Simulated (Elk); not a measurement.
# Fe3Ge: a ladder in the basis cutoff

Aim: see how far moments and order energies of Fe3Ge move with the basis cutoff, and what each rung costs.

Program: Elk 11.2.3 (patched build). Level of theory: PBE; all-electron APW+lo, Dirac cores, scalar-relativistic bands. Results are calculated unless marked as measured.

### Step 1. Set-up

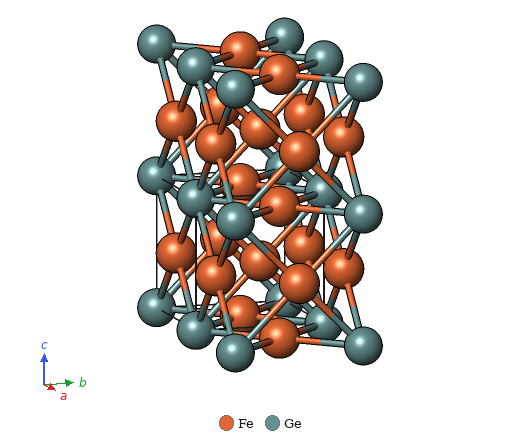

The cell as given, slightly off an axis (iron orange, germanium teal). 2×1×2 cells are drawn. Some periodic images of atoms are drawn too.

The cell comes from a database of computed structures and need not be the stable phase.

### Step 2. Rung 1 (rgkmax 4.5), start ferro +++

The ladder starts at a small basis and climbs, to see from where on the results stand still.

The last three numbers of an atom's line are a seed field in its sphere. It points against the wanted moment and shrinks by the factor reducebf each loop.

The input, elk.in:

```
tasks
  0

xctype
  20

rgkmax
  4.5

nempty
  3

swidth
  0.003

reducebf
  0.5

epsengy
  1e-05

maxscl
  100

lmaxi
  2

nrmtscf
  0.5

gmaxvr
  10.0

spinpol
  .true.

sppath
  './'

avec
  6.91734346185 0.00000000000 0.00000000000
  0.00000000000 6.91734346185 0.00000000000
  0.00000000000 0.00000000000 6.91734346185

atoms
  2
  'Fe.in'
  3
  0.0000000000 0.5000000000 0.5000000000   0.000000 0.000000 -0.084000
  0.5000000000 0.5000000000 0.0000000000   0.000000 0.000000 -0.084000
  0.5000000000 0.0000000000 0.5000000000   0.000000 0.000000 -0.084000
  'Ge.in'
  1
  0.0000000000 0.0000000000 0.0000000000   0.000000 0.000000 0.000000

ngridk
  8 8 8
```

The run is started by

```sh
> OMP_NUM_THREADS=2 elk
```

Numbers of over 12 decimals in the logs are rounded to 6 here.

What it wrote:

```text
Warning(init1): few empty states an atom for a second variation :    3.000000000
 they are its basis, with spin, DFT+U, afieldc (12 by default), in Hartree-Fock and RDMFT; 30 and more for pressures
Warning(gndstate): core states of species 2 leak from the muffin-tin :   0.2615624344E-03
Warning(gndstate): degenerate sets left as the solver has them : 1

--- INFO.OUT ---
┌─────────────────────────┐
│ Elk code version 11.2.3 │
└─────────────────────────┘

All units are atomic (Hartree, Bohr, etc.)

┌─────────────────────────────────────────────────┐
│ Ground-state run starting from atomic densities │
└─────────────────────────────────────────────────┘

Lattice vectors :
   6.917343462       0.000000000       0.000000000
   0.000000000       6.917343462       0.000000000
   0.000000000       0.000000000       6.917343462

Species : 1 (Fe)
 parameters loaded from : Fe.in
 name : iron
 nuclear charge    :   -26.00000000
 electronic charge :    26.00000000
 atomic mass :    101799.2075
 muffin-tin radius :    2.400000000
 number of radial points in muffin-tin :    249
 inner part over the whole radius :   0.9689780487E-02
 number on inner part of muffin-tin    :    172
 approximate nuclear radius :   0.7160107270E-04
 number of mesh points to nuclear radius :     76
 atomic positions (lattice), magnetic fields (Cartesian) :
  1 :   0.00000000  0.50000000  0.50000000    0.00000000  0.00000000 -0.08400000
  2 :   0.50000000  0.50000000  0.00000000    0.00000000  0.00000000 -0.08400000
  3 :   0.50000000  0.00000000  0.50000000    0.00000000  0.00000000 -0.08400000

Species : 2 (Ge)
 parameters loaded from : Ge.in
 name : germanium
 nuclear charge    :   -32.00000000
 electronic charge :    32.00000000
 atomic mass :    132414.6196
 muffin-tin radius :    2.400000000
 number of radial points in muffin-tin :    249
 inner part over the whole radius :   0.9968923503E-02
 number on inner part of muffin-tin    :    173
 approximate nuclear radius :   0.7637961215E-04
 number of mesh points to nuclear radius :     78
 atomic positions (lattice), magnetic fields (Cartesian) :
  1 :   0.00000000  0.00000000  0.00000000    0.00000000  0.00000000  0.00000000

Total number of atoms per unit cell :    4
Total muffin-tin volume :    231.6233432
 ratio of muffin-tin to unit cell volume :   0.6997844794

Spin treatment :
 spin-polarised
 global magnetic field (Cartesian) :    0.000000000       0.000000000       0.000000000
 collinear magnetisation in z-direction

Number of Bravais lattice symmetries :   48
Number of crystal symmetries         :   48
Crystal has inversion symmetry
Real symmetric eigensolver will be used

k-point grid :      8     8     8
k-point offset :    0.000000000       0.000000000       0.000000000
k-point set is reduced with full crystal symmetry group
Total number of k-points :       35

Muffin-tin radius times maximum |G+k| :    4.500000000
 using average radius
Maximum |G+k| for APW functions       :    1.875000000
Maximum (1/2)|G+k|²                   :    1.757812500
Maximum |G| for potential and density :    10.00000000
Constant for pseudocharge density :    6
 order of it for each species :   13  13
 order of it for pair densities of each species (exact exchange by exxq0 0: 13) :    4   4
Radial integration step length :    1

G-vector grid sizes :     24    24    24
Number of G-vectors :     5575

Maximum angular momentum used for
 APW functions            :    8
 outer part of muffin-tin :    6
 inner part of muffin-tin :    2

Number of empty states         :     12
Total number of valence states :     88
Total number of core states    :     48

Third-order local-orbitals added for an l without core states : T
Total number of local-orbitals :     89

Exchange-correlation functional :     20     0     0
 Perdew-Burke-Ernzerhof, Phys. Rev. Lett. 77, 3865 (1996)
 gradient requirement :    1
 generalised gradient approximation (GGA)

Smearing type :    3
 Fermi-Dirac
Smearing width :   0.3000000000E-02
Effective electronic temperature (K) :    947.3250744

Mixing type :    3
 Broyden mixing, J. Phys. A: Math. Gen. 17, L317 (1984)

Kohn-Sham potential initialised from atomic data

┌──────────────────────────────┐
│ Self-consistent loop started │
└──────────────────────────────┘

┌─────────────────┐
│ Loop number : 1 │
└─────────────────┘

Energies :
 Fermi                       :     0.235243
 sum of occupied eigenvalues :     -3422.8145030691
 electron kinetic            :      6012.1737404868
 core electron kinetic       :      5435.4356869460
 Coulomb                     :     -11682.153360205
 Coulomb potential           :     -9108.4881853887
 nuclear-nuclear             :     -1006.8957302791
 electron-nuclear            :     -12281.966735003
 Hartree                     :      1606.7091050775
 Madelung                    :     -7127.9092675105
 xc potential                :     -326.16157348234
 xc effective B-field        :    -0.301039
 external B-field            :      0.000000
 exchange                    :     -242.33649234476
 correlation                 :     -5.221776
 electron entropic           :    -0.30625116457430E-02
 total energy                :     -5917.5409508220
 (external B-field energy excluded from total)

Density of states at Fermi energy :    101.1447109
 (states/Hartree/unit cell)

Estimated indirect band gap :   0.3158374985E-03
 from k-point 5 to k-point 3
Estimated direct band gap   :   0.5948771664E-03
 at k-point 15

Charges :
 core                        :    48.00000000
 valence                     :    62.00000000
 interstitial                :    4.071330002
 muffin-tins (core leakage)
  species : 1 (Fe)
   atom 1                    :    25.10027989     ( -0.4826528611E-04)
   atom 2                    :    25.10027989     ( -0.4826528611E-04)
   atom 3                    :    25.10027989     ( -0.4826528611E-04)
  species : 2 (Ge)
   atom 1                    :    30.62783033     (  0.2795193885E-03)
 total in muffin-tins        :    105.9286700
 total calculated charge     :    109.9996142
 total charge                :    110.0000000
 error                       :   0.3857543995E-03

Moments :
 interstitial                :   0.2129226791E-01
 muffin-tins
  species : 1 (Fe)
   atom 1                    :    2.202850159
   atom 2                    :    2.202850159
   atom 3                    :    2.202850159
  species : 2 (Ge)
   atom 1                    :  -0.8602883033E-01
 total in muffin-tins        :    6.522521647
 total moment                :    6.543813915

[... earlier loops left out ...]

┌──────────────────┐
│ Loop number : 18 │
└──────────────────┘

Energies :
 Fermi                       :     0.325522
 sum of occupied eigenvalues :     -3414.3154518179
 electron kinetic            :      6014.5105003602
 core electron kinetic       :      5435.1829434965
 Coulomb                     :     -11683.971940943
 Coulomb potential           :     -9107.1293386460
 nuclear-nuclear             :     -1006.8957302791
 electron-nuclear            :     -12286.979401034
 Hartree                     :      1609.9031903704
 Madelung                    :     -7130.4072716196
 xc potential                :     -321.52982921726
 xc effective B-field        :    -0.166787
 external B-field            :      0.000000
 exchange                    :     -242.43873009351
 correlation                 :     -5.228060
 electron entropic           :    -0.37788021568581E-02
 total energy                :     -5917.1320095774
 (external B-field energy excluded from total)

Density of states at Fermi energy :    129.8327918
 (states/Hartree/unit cell)

Estimated indirect band gap :   0.1958105696E-03
 from k-point 23 to k-point 1
Estimated direct band gap   :   0.1077767399E-02
 at k-point 35

Charges :
 core                        :    48.00000000
 valence                     :    62.00000000
 interstitial                :    3.995190984
 muffin-tins (core leakage)
  species : 1 (Fe)
   atom 1                    :    25.08466024     ( -0.4826528896E-04)
   atom 2                    :    25.08466024     ( -0.4826528896E-04)
   atom 3                    :    25.08466024     ( -0.4826528896E-04)
  species : 2 (Ge)
   atom 1                    :    30.75082830     (  0.2615624344E-03)
 total in muffin-tins        :    106.0048090
 total calculated charge     :    109.9996637
 total charge                :    110.0000000
 error                       :   0.3362993254E-03

Moments :
 interstitial                :   0.5107246362E-01
 muffin-tins
  species : 1 (Fe)
   atom 1                    :    1.535620853
   atom 2                    :    1.535620853
   atom 3                    :    1.535620853
  species : 2 (Ge)
   atom 1                    :  -0.5565214057E-01
 total in muffin-tins        :    4.551210419
 total moment                :    4.602282882

┌──────────────────────────────┐
│ Self-consistent loop stopped │
└──────────────────────────────┘

Warning : core states of species 2 leak from the muffin-tin :   0.2615624344E-03

Warning : degenerate sets left as the solver has them : 1

Wrote STATE.OUT
```

It took 47 s on 2 threads of Intel Xeon Platinum 8488C (Sapphire Rapids), shared host; peak memory 0.09 GiB.

Spin moment in the muffin-tin sphere by atom:

| atom | spin moment in the muffin-tin sphere (μB) |
| --- | --- |
| Fe1 | 1.54 |
| Fe2 | 1.54 |
| Fe3 | 1.54 |
| Ge4 | -0.06 |

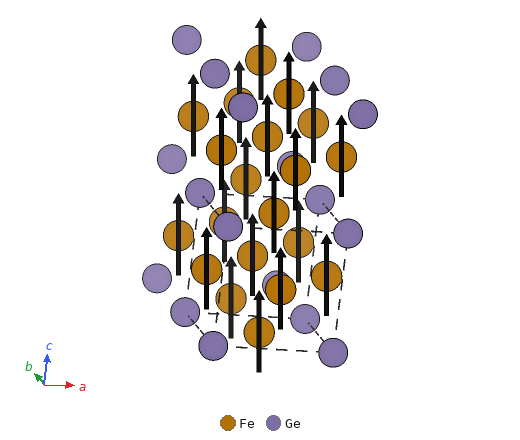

Spin moment in the muffin-tin sphere as arrows, the longest 1.54 μB. Up and down stand for the sign. Arrows give size and sign along the axis of quantisation, drawn up and down the page. 1×2×2 cells are drawn. Some periodic images of atoms are drawn too.

Numbers from this step:

```yaml
magnetization: 4.602 μB
final_state: ferromagnetic
```

After 18 cycles the largest moment stands at 1.54 μB.

### Step 3. Rung 1 (rgkmax 4.5), start ferri ++-

The second start gives the energy difference between the two end states, the quantity that is followed up the ladder.

Edit elk.in of step 2 so:

```diff
@@ -50,3 +50,3 @@
   0.5000000000 0.5000000000 0.0000000000   0.000000 0.000000 -0.084000
-  0.5000000000 0.0000000000 0.5000000000   0.000000 0.000000 -0.084000
+  0.5000000000 0.0000000000 0.5000000000   0.000000 0.000000 0.084000
   'Ge.in'
```

The run is started by

```sh
> OMP_NUM_THREADS=2 elk
```

What it wrote:

```text
Warning(init1): few empty states an atom for a second variation :    3.000000000
 they are its basis, with spin, DFT+U, afieldc (12 by default), in Hartree-Fock and RDMFT; 30 and more for pressures
Warning(gndstate): core states of species 2 leak from the muffin-tin :   0.2618534961E-03

--- INFO.OUT ---
┌─────────────────────────┐
│ Elk code version 11.2.3 │
└─────────────────────────┘

All units are atomic (Hartree, Bohr, etc.)

┌─────────────────────────────────────────────────┐
│ Ground-state run starting from atomic densities │
└─────────────────────────────────────────────────┘

Lattice vectors :
   6.917343462       0.000000000       0.000000000
   0.000000000       6.917343462       0.000000000
   0.000000000       0.000000000       6.917343462

Species : 1 (Fe)
 muffin-tin radius :    2.400000000
 atomic positions (lattice), magnetic fields (Cartesian) :
  1 :   0.00000000  0.50000000  0.50000000    0.00000000  0.00000000 -0.08400000
  2 :   0.50000000  0.50000000  0.00000000    0.00000000  0.00000000 -0.08400000
  3 :   0.50000000  0.00000000  0.50000000    0.00000000  0.00000000  0.08400000

Species : 2 (Ge)
 muffin-tin radius :    2.400000000
 atomic positions (lattice), magnetic fields (Cartesian) :
  1 :   0.00000000  0.00000000  0.00000000    0.00000000  0.00000000  0.00000000

Total number of atoms per unit cell :    4
Total muffin-tin volume :    231.6233432
 ratio of muffin-tin to unit cell volume :   0.6997844794

Spin treatment :
 spin-polarised
 global magnetic field (Cartesian) :    0.000000000       0.000000000       0.000000000
 collinear magnetisation in z-direction

Number of Bravais lattice symmetries :   48
Number of crystal symmetries         :   16
Crystal has inversion symmetry
[...]
nuclear-nuclear             :     -1006.8957302791
 electron-nuclear            :     -12287.015565802
 Hartree                     :      1609.9203354203
 Madelung                    :     -7130.4315233445
 xc potential                :     -321.53254390904
 xc effective B-field        :    -0.157956
 external B-field            :      0.000000
 exchange                    :     -242.43308998456
 correlation                 :     -5.228514
 electron entropic           :    -0.49739022440253E-02
 total energy                :     -5917.1202287257
 (external B-field energy excluded from total)

Density of states at Fermi energy :    168.6534261
 (states/Hartree/unit cell)

Estimated indirect band gap :   0.2584918764E-03
 from k-point 34 to k-point 1
Estimated direct band gap   :   0.1109471186E-02
 at k-point 5

Charges :
 core                        :    48.00000000
 valence                     :    62.00000000
 interstitial                :    3.994356543
 muffin-tins (core leakage)
  species : 1 (Fe)
   atom 1                    :    25.07661678     ( -0.4826529253E-04)
   atom 2                    :    25.07661678     ( -0.4826529253E-04)
   atom 3                    :    25.09541173     ( -0.4826529252E-04)
  species : 2 (Ge)
   atom 1                    :    30.75699817     (  0.2618534961E-03)
 total in muffin-tins        :    106.0056435
 total calculated charge     :    109.9995850
 total charge                :    110.0000000
 error                       :   0.4150194171E-03

Moments :
 interstitial                :   0.2696529155E-01
 muffin-tins
  species : 1 (Fe)
   atom 1                    :    1.637692577
   atom 2                    :    1.637692577
   atom 3                    :   -1.344740208
  species : 2 (Ge)
   atom 1                    :  -0.8509510546E-02
 total in muffin-tins        :    1.922135435
 total moment                :    1.949100726

┌──────────────────────────────┐
│ Self-consistent loop stopped │
└──────────────────────────────┘

Warning : core states of species 2 leak from the muffin-tin :   0.2618534961E-03

Wrote STATE.OUT
```

Wall time 3.7 min (2 threads); peak memory 0.1 GiB; 7.1 min of CPU time.

Spin moment in the muffin-tin sphere by atom:

| atom | spin moment in the muffin-tin sphere (μB) |
| --- | --- |
| Fe1 | 1.64 |
| Fe2 | 1.64 |
| Fe3 | -1.34 |
| Ge4 | -0.01 |

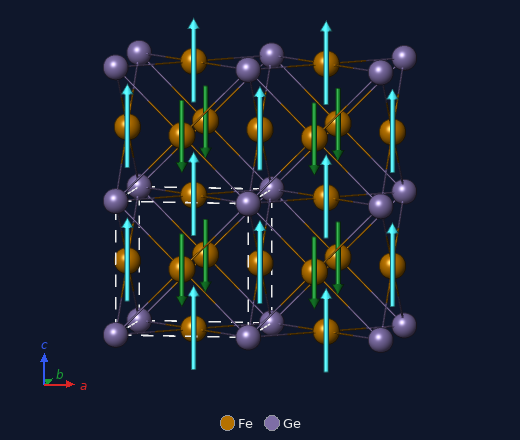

Spin moment in the muffin-tin sphere as arrows, the longest 1.64 μB. Up and down stand for the sign. Arrows give size and sign along the axis of quantisation, drawn up and down the page. The two directions have two colours. 2×1×2 cells are drawn. Some periodic images of atoms are drawn too.

Numbers from this step:

```
magnetization : 1.949 μB
final state   : ferrimagnetic
```

This start lies +106.9 meV a seeded atom from the first; its largest moment is 1.64 μB.

### Step 4. Rung 2 (rgkmax 5.5), start ferro +++

Edit elk.in of step 3 so:

```diff
@@ -7,3 +7,3 @@
 rgkmax
-  4.5
+  5.5
 
@@ -31,3 +31,3 @@
 gmaxvr
-  10.0
+  12.0
 
@@ -50,3 +50,3 @@
   0.5000000000 0.5000000000 0.0000000000   0.000000 0.000000 -0.084000
-  0.5000000000 0.0000000000 0.5000000000   0.000000 0.000000 0.084000
+  0.5000000000 0.0000000000 0.5000000000   0.000000 0.000000 -0.084000
   'Ge.in'
```

The run is started by

```sh
> OMP_NUM_THREADS=2 elk
```

What it wrote:

```text
Warning(init1): few empty states an atom for a second variation :    3.000000000
 they are its basis, with spin, DFT+U, afieldc (12 by default), in Hartree-Fock and RDMFT; 30 and more for pressures
Warning(gndstate): core states of species 2 leak from the muffin-tin :   0.2549327830E-03

--- INFO.OUT ---
┌─────────────────────────┐
│ Elk code version 11.2.3 │
└─────────────────────────┘

All units are atomic (Hartree, Bohr, etc.)

┌─────────────────────────────────────────────────┐
│ Ground-state run starting from atomic densities │
[...]
error                       :   0.1255713516E-02

Moments :
 interstitial                :   0.2584163295E-01
 muffin-tins
  species : 1 (Fe)
   atom 1                    :    2.170064833
   atom 2                    :    2.170064833
   atom 3                    :    2.170064833
  species : 2 (Ge)
   atom 1                    :  -0.1220356265
 total in muffin-tins        :    6.388158873
 total moment                :    6.414000506

┌──────────────────────────────┐
│ Self-consistent loop stopped │
└──────────────────────────────┘

Warning : core states of species 2 leak from the muffin-tin :   0.2549327830E-03

Wrote STATE.OUT

[key lines of the parts left out:]
total energy                :     -5917.3908315901
```

It took 57 s on 2 threads; peak memory 0.1 GiB.

Numbers from this step:

```
magnetization  : 6.414 μB
final state    : ferromagnetic
largest moment : 2.170 μB
```

The largest moment moves by +0.63 μB from rung 1, at 1.2 times its CPU time.

### Step 5. Rung 2 (rgkmax 5.5), start ferri ++-

Edit elk.in of step 4 so:

```diff
@@ -50,3 +50,3 @@
   0.5000000000 0.5000000000 0.0000000000   0.000000 0.000000 -0.084000
-  0.5000000000 0.0000000000 0.5000000000   0.000000 0.000000 -0.084000
+  0.5000000000 0.0000000000 0.5000000000   0.000000 0.000000 0.084000
   'Ge.in'
```

The run is started by

```sh
> OMP_NUM_THREADS=2 elk
```

What it wrote:

```text
Warning(init1): few empty states an atom for a second variation :    3.000000000
 they are its basis, with spin, DFT+U, afieldc (12 by default), in Hartree-Fock and RDMFT; 30 and more for pressures
Warning(gndstate): core states of species 2 leak from the muffin-tin :   0.2551814472E-03

--- INFO.OUT ---
┌─────────────────────────┐
│ Elk code version 11.2.3 │
└─────────────────────────┘

All units are atomic (Hartree, Bohr, etc.)

┌─────────────────────────────────────────────────┐
│ Ground-state run starting from atomic densities │
[...]
error                       :   0.1085531559E-02

Moments :
 interstitial                :   0.1511880816E-01
 muffin-tins
  species : 1 (Fe)
   atom 1                    :    1.988154830
   atom 2                    :    1.988154830
   atom 3                    :   -1.924451925
  species : 2 (Ge)
   atom 1                    :  -0.2520313243E-01
 total in muffin-tins        :    2.026654603
 total moment                :    2.041773411

┌──────────────────────────────┐
│ Self-consistent loop stopped │
└──────────────────────────────┘

Warning : core states of species 2 leak from the muffin-tin :   0.2551814472E-03

Wrote STATE.OUT

[key lines of the parts left out:]
total energy                :     -5917.3719914506
```

Elapsed: 3.4 min, on 2 threads; peak memory 0.11 GiB; 6.7 min of CPU time.

Numbers from this step:

```
magnetization  : 2.042 μB
final state    : ferrimagnetic
largest moment : 1.988 μB
```

This start lies +170.9 meV a seeded atom from the first, a change of +64.0 meV since rung 1; its largest moment is 1.99 μB.

(Continued in part 2 of 2.)

[Logs and program files are shortened in this print: banners, set-up blocks, solver, clock and traceback lines can be left out without a mark of their own.]

[Logs are printed without paths, hosts, clocks, repeated set-up lines and the standing remarks that a program may print on its own settings, such as how far it seeks lower states.]

[Hosts, paths, dates, database ids (printed as entryN), source tags and the programs' standing remarks are cut or masked in the printed files.]

[Where a cell is said to come from a database of computed structures, the database is the Materials Project.]
